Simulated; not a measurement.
# The (001) face of WSi2 (12-atom slab): surface electronic structure, part 3 of 3

Aim: the bands that angle-resolved photoemission would see on the (001) face of WSi2 (12-atom slab), and the vacuum level. Spin–orbit coupling is left out of the bands unless a step names it.

DFT, PBE, plane-wave PAW, scalar-relativistic; PAW set soft_1.

So far, work function, upper face (eV): step 2 (relaxing the atoms) 4.49; step 3 (layer-resolved bands, DOS and potential) 4.51.

## Step 4: Z+1 stand-in on atom 1

System of this step: Si31PW16. The cell holds 48 atoms: 1 P, 31 Si and 16 W. Its edges and angles: a = 6.428 Å, b = 6.428 Å, c = 30.333 Å, α = 90.0°, β = 90.0°, γ = 90.0°. It derives from Si2W. Regions: L1, 4 atoms (1 P and 3 Si); L2, 4 atoms (4 W); L3, 4 atoms (4 Si); mid, 8 atoms (8 Si); rest, 28 atoms (16 Si and 12 W). Vacuum lies along c.

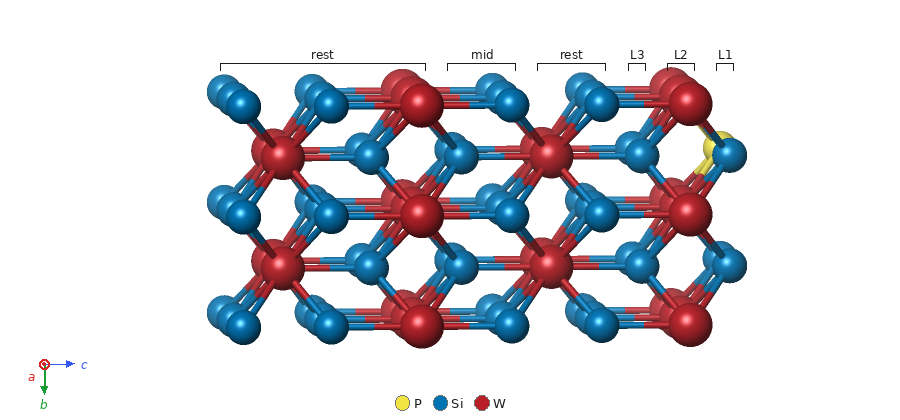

The cell of this step (phosphorus yellow, silicon blue, tungsten red). Some periodic images of atoms are drawn too.

An atom with a screened core hole acts much like the next element, so total energies with that element on different sites give core-level shifts. The cell is repeated 2×2×1 to part the stand-in from its images.

input.yaml reads:

```yaml
crystal:
  lattice:
    - [6.4276, 0.0, 0.0]
    - [0.0, 6.4276, 0.0]
    - [0.0, 0.0, 30.33341494]
  atoms:
    - { symbol: P, position: [0.25, 0.25, 0.7358884801] }
    - { symbol: Si, position: [0.25, 0.75, 0.7358884801] }
    - { symbol: Si, position: [0.75, 0.25, 0.7358884801] }
    - { symbol: Si, position: [0.75, 0.75, 0.7358884801] }
    - { symbol: W, position: [0.5, 0.5, 0.6934747609] }
    - { symbol: W, position: [0.5, 1.0, 0.6934747609] }
    - { symbol: W, position: [1.0, 0.5, 0.6934747609] }
    - { symbol: W, position: [1.0, 1.0, 0.6934747609] }
    - { symbol: Si, position: [0.25, 0.25, 0.6514911655] }
    - { symbol: Si, position: [0.25, 0.75, 0.6514911655] }
    - { symbol: Si, position: [0.75, 0.25, 0.6514911655] }
    - { symbol: Si, position: [0.75, 0.75, 0.6514911655] }
    - { symbol: Si, position: [0.5, 0.5, 0.6084011331] }
    - { symbol: Si, position: [0.5, 1.0, 0.6084011331] }
    - { symbol: Si, position: [1.0, 0.5, 0.6084011331] }
    - { symbol: Si, position: [1.0, 1.0, 0.6084011331] }
    - { symbol: W, position: [0.25, 0.25, 0.564531969] }
    - { symbol: W, position: [0.25, 0.75, 0.564531969] }
    - { symbol: W, position: [0.75, 0.25, 0.564531969] }
    - { symbol: W, position: [0.75, 0.75, 0.564531969] }
    - { symbol: Si, position: [0.5, 0.5, 0.521863431] }
    - { symbol: Si, position: [0.5, 1.0, 0.521863431] }
    - { symbol: Si, position: [1.0, 0.5, 0.521863431] }
    - { symbol: Si, position: [1.0, 1.0, 0.521863431] }
    - { symbol: Si, position: [0.25, 0.25, 0.478136569] }
    - { symbol: Si, position: [0.25, 0.75, 0.478136569] }
    - { symbol: Si, position: [0.75, 0.25, 0.478136569] }
    - { symbol: Si, position: [0.75, 0.75, 0.478136569] }
    - { symbol: W, position: [0.5, 0.5, 0.435468031] }
    - { symbol: W, position: [0.5, 1.0, 0.435468031] }
    - { symbol: W, position: [1.0, 0.5, 0.435468031] }
    - { symbol: W, position: [1.0, 1.0, 0.435468031] }
    - { symbol: Si, position: [0.25, 0.25, 0.3915988669] }
    - { symbol: Si, position: [0.25, 0.75, 0.3915988669] }
    - { symbol: Si, position: [0.75, 0.25, 0.3915988669] }
    - { symbol: Si, position: [0.75, 0.75, 0.3915988669] }
    - { symbol: Si, position: [0.5, 0.5, 0.3485088345] }
    - { symbol: Si, position: [0.5, 1.0, 0.3485088345] }
    - { symbol: Si, position: [1.0, 0.5, 0.3485088345] }
    - { symbol: Si, position: [1.0, 1.0, 0.3485088345] }
    - { symbol: W, position: [0.25, 0.25, 0.3065252391] }
    - { symbol: W, position: [0.25, 0.75, 0.3065252391] }
    - { symbol: W, position: [0.75, 0.25, 0.3065252391] }
    - { symbol: W, position: [0.75, 0.75, 0.3065252391] }
    - { symbol: Si, position: [0.5, 0.5, 0.2641115199] }
    - { symbol: Si, position: [0.5, 1.0, 0.2641115199] }
    - { symbol: Si, position: [1.0, 0.5, 0.2641115199] }
    - { symbol: Si, position: [1.0, 1.0, 0.2641115199] }
kpoints:
  mp_grid: { grid: [6, 6, 1] }
scf:
  occupations: { method: fermi_dirac, width: 0.05 }
  n_extra_bands: 13
hamiltonian:
  xc: pbe
  pseudopotentials: { kind: paw, paw: { folder: soft_1 } }
output:
  forces: true
  write_potential: true
  volumetric_format: []
efield:
  axis: 3
  dipole_correction: true
```

Run with:

```
> dft run input.yaml --threads 4 --pin off --max-ram 14336MiB --backend cpu --events-out ev --progress --plain --runs-dir out
```

Numbers of over 12 decimals in the logs are rounded to 6 here.

What it wrote:

```text
[...]
Crystal: 48 atoms, lattice volume = 1253.196 Å³
Basis set: ecut = 420 eV, 24449 PW (Γ), exchange–correlation on 90×90×432 points (8 copies of the dense FFT grid, shifted against one another)
Bands: 190, of which v1, the nominal top of the filled ones, is band 177 counted from 1 (176 counted from 0)
Symmetry: 8 space group operations
[...]
k-points: 10 of 36
[...]
SCF iter   1: F=—  HF=-186652.721369 eV  |F-HF|=—  |Δ(HF+E_count)|=         —  Δρ=3.29e-2  dr2=8.21e1  ethr=3.10e-3  p=-0.000 e·Å  D=-1.43e-9 V/Å  ΔV_dip=0.00 eV  dr2_dipole=3.64e-1  V_vac-E_F(+/−)=7.16/7.16 eV  ⟨swp⟩=9.8  Hψ=11383  notcnv=0
efield: sawtooth ramp at fractional position 0.9500 (placed from the atoms, in the widest stretch of the axis that holds none; the zero of the levels goes with the place), width 0.1000; the density the first Hamiltonian is built on has a dipole p = -0.000 e·Å; the dipole correction subtracts the counter field D = -1.43e-9 V/Å, which shifts the + side's vacuum level by +0.00 eV against the − side's; the planar-averaged density in the ramp window peaks in size at 5.0e-7 e/Å³
[...]
SCF iter   2: F=—  HF=-186650.539453 eV  |F-HF|=—  |Δ(HF+E_count)|=    2.18e0  Δρ=2.51e-2  dr2=5.92e1  ethr=3.10e-3  p=-0.268 e·Å  D=-3.88e-2 V/Å  ΔV_dip=1.18 eV  dr2_dipole=7.17e0  V_vac-E_F(+/−)=3.30/2.13 eV  ⟨swp⟩=6.1  Hψ=5678  notcnv=0
[...]
SCF iter  12: F=-186644.399069 eV  HF=-186644.399069 eV  |F-HF|=6.69e-10  |Δ(HF+E_count)|=   2.85e-7  Δρ=9.13e-7  dr2=4.03e-8  ethr=2.83e-11  p=-0.011 e·Å  D=-1.52e-3 V/Å  ΔV_dip=0.05 eV  dr2_dipole=4.62e-9  V_vac-E_F(+/−)=4.56/4.52 eV  ⟨swp⟩=18.4  Hψ=18877  notcnv=0
SCF 1 converged in 12 iterations: F = -186644.399069 eV  dr2 = 4.03e-8
[...]
SCF converged after 12 iterations
Free energy (F): -186644.399069 eV
[...]
Internal energy: -186644.239414 eV  (E = F + TS)
E sigma→0 (E₀):  -186644.319242 eV
Entropy (-TS):   -0.159654 eV (-3.326 meV/atom)
Fermi energy:    6.371535 eV
Dipole field:    D = -0.001482 V/Å  (p = -0.010266 e·Å, saw-weighted, corrected)
Work function:   Φ+ = 4.5629 eV   Φ− = 4.5180 eV
Levels:          The Fermi level and band energies are counted from a zero that moves with the ramp; work functions are not
[...]
--- Forces (eV/Å), atoms counted from 1 ---
  atom   1  P     -0.00000000     0.00000000    -0.24687649
  atom   2  Si     0.00000000     0.00000000     0.06657731
  atom   3  Si    -0.00000000    -0.00000000     0.06657731
  atom   4  Si    -0.00000000     0.00000000    -0.04012152
  atom   5  W     -0.39395231    -0.39395231     0.18461009
  atom   6  W     -0.39395231     0.39395231     0.18461009
  atom   7  W      0.39395231    -0.39395231     0.18461009
  atom   8  W      0.39395231     0.39395231     0.18461009
  atom   9  Si    -0.00000000    -0.00000000    -0.17048228
  atom  10  Si    -0.00000000     0.00000000    -0.08104586
  atom  11  Si    -0.00000000    -0.00000000    -0.08104586
  atom  12  Si    -0.00000000     0.00000000    -0.20424474
  atom  13  Si    -0.00462241    -0.00462241    -0.08878222
  atom  14  Si    -0.00462241     0.00462241    -0.08878222
  atom  15  Si     0.00462241    -0.00462241    -0.08878222
  atom  16  Si     0.00462241     0.00462241    -0.08878222
  atom  17  W      0.00000000     0.00000000     0.22734538
  atom  18  W      0.00000000    -0.00000000     0.32146232
  atom  19  W      0.00000000     0.00000000     0.32146232
  atom  20  W      0.00000000    -0.00000000     0.26802143
  atom  21  Si    -0.00472186    -0.00472186     0.05889739
  atom  22  Si    -0.00472186     0.00472186     0.05889739
  atom  23  Si     0.00472186    -0.00472186     0.05889739
  atom  24  Si     0.00472186     0.00472186     0.05889739
  atom  25  Si    -0.00000000    -0.00000000    -0.06962437
  atom  26  Si    -0.00000000     0.00000000    -0.08472040
  atom  27  Si    -0.00000000    -0.00000000    -0.08472040
  atom  28  Si    -0.00000000     0.00000000    -0.07005142
  atom  29  W      0.00040144     0.00040144    -0.23125855
  atom  30  W      0.00040144    -0.00040144    -0.23125855
  atom  31  W     -0.00040144     0.00040144    -0.23125855
  atom  32  W     -0.00040144    -0.00040144    -0.23125855
  atom  33  Si     0.00000000     0.00000000     0.04275674
  atom  34  Si     0.00000000    -0.00000000     0.04253057
  atom  35  Si     0.00000000    -0.00000000     0.04253057
  atom  36  Si     0.00000000     0.00000000     0.04074146
  atom  37  Si    -0.00008957    -0.00008957     0.00743358
  atom  38  Si    -0.00008957     0.00008957     0.00743358
  atom  39  Si     0.00008957    -0.00008957     0.00743358
  atom  40  Si     0.00008957     0.00008957     0.00743358
  atom  41  W     -0.00000000    -0.00000000    -0.00847088
  atom  42  W     -0.00000000     0.00000000    -0.00867563
  atom  43  W     -0.00000000     0.00000000    -0.00867563
  atom  44  W     -0.00000000     0.00000000    -0.01132820
  atom  45  Si     0.00010296     0.00010296     0.00161432
  atom  46  Si     0.00010296    -0.00010296     0.00161432
  atom  47  Si    -0.00010296     0.00010296     0.00161432
  atom  48  Si    -0.00010296    -0.00010296     0.00161432
  max |Σ_I F_I| component: 1.98e-5 eV/Å
--- Band table (eV; the first three rows and the last of 10) ---
  k-point 0: bands = [... 173 lower, 6.2217, 6.2594, 6.2594, 6.6236, 6.6260, 6.6260, 6.6319, 7.0104, ... 9 higher]
  k-point 1: bands = [... 173 lower, 6.2677, 6.2695, 6.3163, 6.3510, 6.5384, 6.5926, 6.6792, 6.7214, ... 9 higher]
  k-point 2: bands = [... 173 lower, 6.1484, 6.1591, 6.3127, 6.3462, 6.3610, 6.5011, 6.6162, 6.7374, ... 9 higher]
  k-point 9: bands = [... 173 lower, 5.9703, 5.9834, 5.9834, 6.5516, 6.8180, 6.8180, 7.1048, 7.1257, ... 9 higher]
```

It took 5.6 min on 4 threads of AMD EPYC (Zen 3), shared host; peak memory 5.2 GiB.

This step gave:

* free energy: -186644.3991 eV
* energy at zero smearing: -186644.3192 eV
* smearing term TS: 0.1597 eV
* Fermi energy: 6.372 eV
* symmetry operations: 8

## Step 5: Z+1 stand-in on atom 9

System of this step: Si31PW16. The cell holds 48 atoms: 31 Si, 16 W and 1 P. Cell: a = 6.428 Å, b = 6.428 Å, c = 30.333 Å, α = 90.0°, β = 90.0°, γ = 90.0°. It derives from Si2W. Regions: L1, 4 atoms (4 Si); L2, 4 atoms (4 W); L3, 4 atoms (1 P and 3 Si); mid, 8 atoms (8 Si); rest, 28 atoms (16 Si and 12 W). Vacuum lies along c.

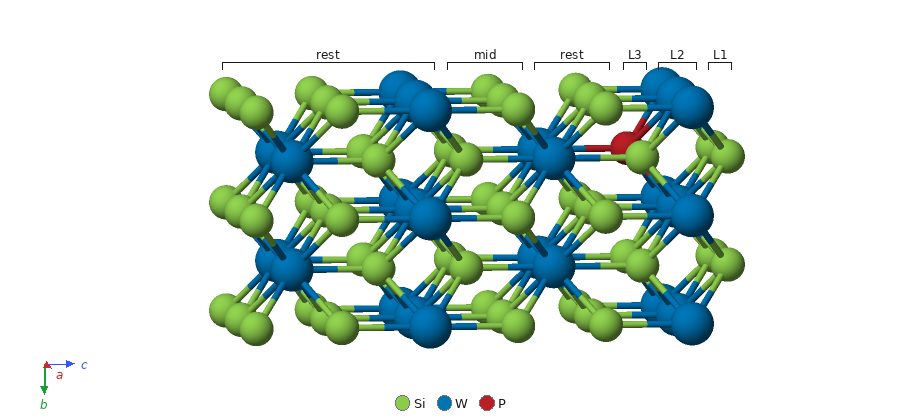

The cell of this step (silicon green, tungsten blue, phosphorus red). Some periodic images of atoms are drawn too.

The same swap on atom 9.

Edit input.yaml of step 4 so:

```diff
@@ -6,3 +6,3 @@
   atoms:
-    - { symbol: P, position: [0.25, 0.25, 0.7358884801] }
+    - { symbol: Si, position: [0.25, 0.25, 0.7358884801] }
     - { symbol: Si, position: [0.25, 0.75, 0.7358884801] }
@@ -14,3 +14,3 @@
     - { symbol: W, position: [1.0, 1.0, 0.6934747609] }
-    - { symbol: Si, position: [0.25, 0.25, 0.6514911655] }
+    - { symbol: P, position: [0.25, 0.25, 0.6514911655] }
     - { symbol: Si, position: [0.25, 0.75, 0.6514911655] }
```

What it wrote:

```text
[...]
Crystal: 48 atoms, lattice volume = 1253.196 Å³
Basis set: ecut = 420 eV, 24449 PW (Γ), exchange–correlation on 90×90×432 points (8 copies of the dense FFT grid, shifted against one another)
Bands: 190, of which v1, the nominal top of the filled ones, is band 177 counted from 1 (176 counted from 0)
Symmetry: 8 space group operations
[...]
k-point 0: bands = [... 173 lower, 6.2140, 6.2944, 6.2944, 6.5876, 6.6131, 6.6865, 6.6865, 6.8696, ... 9 higher]
  k-point 1: bands = [... 173 lower, 6.3038, 6.3164, 6.3436, 6.3919, 6.5256, 6.6249, 6.6739, 6.7358, ... 9 higher]
  k-point 2: bands = [... 173 lower, 6.1558, 6.1979, 6.3052, 6.3678, 6.3860, 6.5400, 6.7143, 6.7190, ... 9 higher]
  k-point 9: bands = [... 173 lower, 5.9852, 5.9896, 5.9896, 6.8824, 6.8824, 7.0236, 7.1154, 7.1561, ... 9 higher]
[key lines of the parts left out:]
SCF converged after 12 iterations
Free energy (F): -186643.498069 eV
Fermi energy:    6.414995 eV
Dipole field:    D = 0.000666 V/Å  (p = 0.004613 e·Å, saw-weighted, corrected)
Work function:   Φ+ = 4.4966 eV   Φ− = 4.5168 eV
```

It took 5.2 min on 4 threads; peak memory 5.2 GiB.

Numbers from this step:

* free energy: -186643.4981 eV
* energy at zero smearing: -186643.4224 eV
* smearing term TS: 0.1513 eV
* Fermi energy: 6.415 eV

## Step 6: Z+1 stand-in on atom 21

System of this step: Si31PW16. The cell holds 48 atoms: 31 Si, 16 W and 1 P. Its edges and angles: a = 6.428 Å, b = 6.428 Å, c = 30.333 Å, α = 90.0°, β = 90.0°, γ = 90.0°. It derives from Si2W. Regions: L1, 4 atoms (4 Si); L2, 4 atoms (4 W); L3, 4 atoms (4 Si); mid, 8 atoms (1 P and 7 Si); rest, 28 atoms (16 Si and 12 W). Vacuum lies along c.

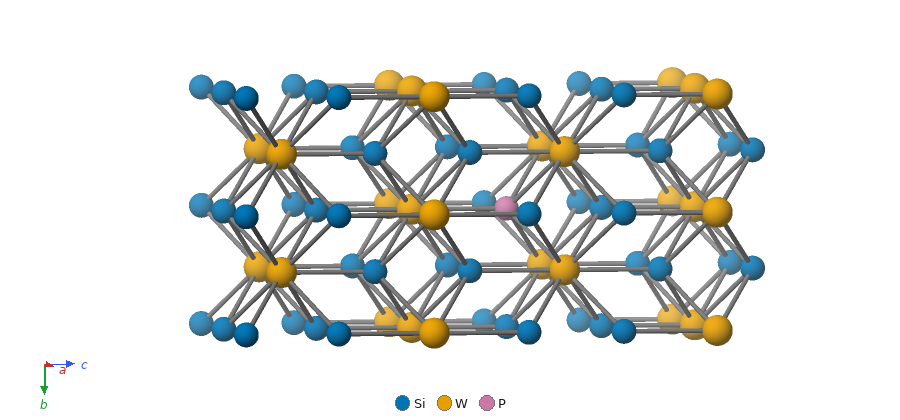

The cell of this step (silicon blue, tungsten orange, phosphorus pink). Some periodic images of atoms are drawn too.

The same swap on atom 21.

Edit input.yaml of step 5 so:

```diff
@@ -14,3 +14,3 @@
     - { symbol: W, position: [1.0, 1.0, 0.6934747609] }
-    - { symbol: P, position: [0.25, 0.25, 0.6514911655] }
+    - { symbol: Si, position: [0.25, 0.25, 0.6514911655] }
     - { symbol: Si, position: [0.25, 0.75, 0.6514911655] }
@@ -26,3 +26,3 @@
     - { symbol: W, position: [0.75, 0.75, 0.564531969] }
-    - { symbol: Si, position: [0.5, 0.5, 0.521863431] }
+    - { symbol: P, position: [0.5, 0.5, 0.521863431] }
     - { symbol: Si, position: [0.5, 1.0, 0.521863431] }
```

What it wrote:

```text
[...]
Crystal: 48 atoms, lattice volume = 1253.196 Å³
Basis set: ecut = 420 eV, 24449 PW (Γ), exchange–correlation on 90×90×432 points (8 copies of the dense FFT grid, shifted against one another)
Bands: 190, of which v1, the nominal top of the filled ones, is band 177 counted from 1 (176 counted from 0)
Symmetry: 8 space group operations
[...]
k-point 0: bands = [... 173 lower, 6.2795, 6.2868, 6.2882, 6.4652, 6.6282, 6.6420, 6.6420, 7.1022, ... 9 higher]
  k-point 1: bands = [... 173 lower, 6.3015, 6.3084, 6.3782, 6.3901, 6.5622, 6.5973, 6.6199, 6.6304, ... 9 higher]
  k-point 2: bands = [... 173 lower, 6.1963, 6.2004, 6.3312, 6.3421, 6.3815, 6.6304, 6.6508, 6.7561, ... 9 higher]
  k-point 9: bands = [... 173 lower, 5.9827, 5.9869, 5.9869, 7.0825, 7.0825, 7.1247, 7.1522, 7.1556, ... 9 higher]
[key lines of the parts left out:]
SCF converged after 12 iterations
Free energy (F): -186643.481711 eV
Fermi energy:    6.422534 eV
Dipole field:    D = -0.000326 V/Å  (p = -0.002256 e·Å, saw-weighted, corrected)
Work function:   Φ+ = 4.5245 eV   Φ− = 4.5146 eV
```

Wall time 5.1 min (4 threads); peak memory 5.2 GiB; 19 min of CPU time.

This step gave:

| Property | Result |
| --- | --- |
| free energy | -186643.4817 eV |
| energy at zero smearing | -186643.4128 eV |
| smearing term TS | 0.1378 eV |
| Fermi energy | 6.423 eV |

## Step 7: Shifts from the Z+1 runs

An atom with a screened core hole acts like the next element, so the difference of two such total energies is the shift between the two sites; positive is more bound. Shifts count from the last listed atom of each element.

```csv
atom,region,replaced by,shell meant,free energy (eV),shift (eV)
Si1,layer 1,P,2p,-186644.399,-0.92
Si9,layer 3,P,2p,-186643.498,-0.02
Si21,middle,P,2p,-186643.482,+0.00
```

The stand-in's nearest image is 6.4 Å away. The method gives no absolute levels and the same shift for every shell of an atom.

## Step 8: Summary of results

```
work function                                                   : 4.51 eV
states held at the top                                          : 0.72 eV at Γ (43 % on each face); 0.85 eV at Γ (45 % on each face); -2.00 eV at X (49 % on each face)
Si core shifts among the listed atoms, from the last listed one : -0.92 to +0.00 eV
```

The Fermi level of the (001) face of WSi2 (12-atom slab) lies 4.51 eV below the vacuum. 3 levels of weight over 0.3 between −3.0 and 3.0 eV at the labelled points keep to the outer layers (over 36 % in the top region, under 6 % in the middle), as surface states do; of these the nearest to the zero is at 0.72 eV (Γ), an empty state that only inverse or two-photon photoemission would see. Core shifts by the Z+1 route: Si -0.92 to +0.00 eV. Among the sites run, the most bound Si 2p level is that of Si21 (middle), bonded to 5 Si and 5 W; the least bound, 0.92 eV shallower, that of Si1 (layer 1), bonded to 4 W and 1 Si. At 21.2 eV the valence spectrum has its highest listed peaks within 10.8 eV at 0.3 eV (W 5d), 2.2 eV (W 5d) and 4.3 eV (W 5d). At 1486.7 eV the valence spectrum has its highest listed peaks within 13 eV at 0.3 eV (W 5d), 2.2 eV (W 5d) and 4.3 eV (W 5d). The shell named is the one with most of the intensity, cross sections included, not always the one with most states there. Spin–orbit coupling is left out, which matters for the heavy atoms here.

[Logs are printed without paths, hosts, clocks, repeated set-up lines and the standing remarks that a program may print on its own settings, such as how far it seeks lower states.]

[Hosts, paths, dates, database ids (printed as entryN), source tags and the programs' standing remarks are cut or masked in the printed files.]

[Maps of the electrostatic potential energy from the program leave out the sawtooth potential of an applied field or a dipole correction, so their vacuum need not be flat; work functions include it.]
